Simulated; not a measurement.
# BAs: electrons along c and perpendicular to it

BAs, hexagonal, space group P6₃mc (No. 186); a = 3.341 Å and c = 5.531 Å. The plot compares the c axis with directions perpendicular to it, at 300 K. The bands were computed in the unnamed code with LDA on 24 × 24 × 10 k-points. Transport follows from them with one relaxation time τ for all states and with bands that stay as they are when carriers are added.

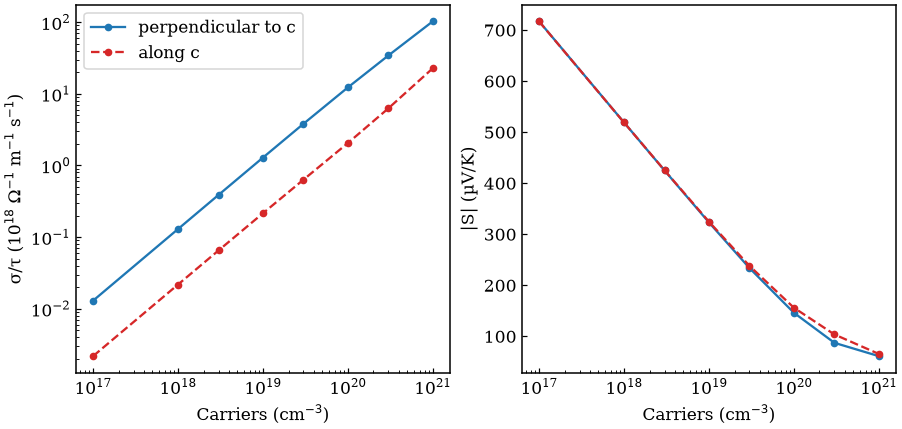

At 10²⁰ electrons per cm³ σ/τ is 6.0 times as large perpendicular to c as along it, while |S| differs by 10 µV/K (146 perpendicular to c, 156 along it). That is typical of a band with unequal masses: the masses set the conductivity in each direction, while the Seebeck coefficient depends mainly on where the Fermi level lies. The ratio is that of σ/τ; a relaxation time that depends on direction would change it. Spin–orbit coupling is left out. BAs normally takes another structure (F4̄3m).

Measured cost of this study's runs, whether or not they are used above (unnamed code, LDA, BAs, 4 atoms, cutoff 420 eV), all on 4 threads of Arm Neoverse V2, shared host:

| run | k-mesh | dense mesh | wall time |
| --- | --- | --- | --- |
| SCF | 6×6×4 | – | 0.66 s |
| relaxation of atoms | 9×9×4 | – | 2.9 s |
| SCF, dense-mesh levels and bands, from a saved state | 9×9×4 | 24×24×10 | 8.9 s |
| SCF and states at listed k-points, from a saved state | 9×9×4 | – | 4.2 s |
